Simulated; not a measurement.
# ScGe: crystal structure

ScGe in the orthorhombic space group Cmcm, with a = 4.011 Å, b = 10.091 Å and c = 3.771 Å. The picture shows the structure after relaxing cell and atoms with r²SCAN.

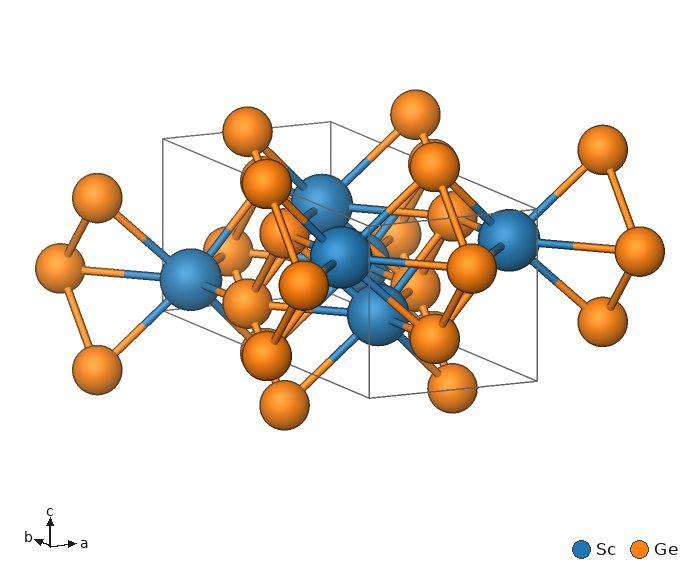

Thin lines mark the conventional cell. Atoms beyond the cell are drawn where they complete the neighbours of those inside.

Around each Sc lie seven Ge, five at 2.76–2.79 Å and two at 3.04 Å. Each Ge is bound to two Ge and seven Sc. Taken together, the bonds run through the whole crystal in three dimensions.

With 4 formula units in a cell of 152.6 Å³ the density is 5.12 g/cm³. Whether ScGe takes this structure at room conditions isn't tested here.

Cost of the run (cell relaxation, r2SCAN, ScGe, 4 atoms, k-mesh 10×10×10, cutoff 500 eV): 29 s of wall time on 4 threads of Intel Xeon 6975P-C (Granite Rapids), shared host.
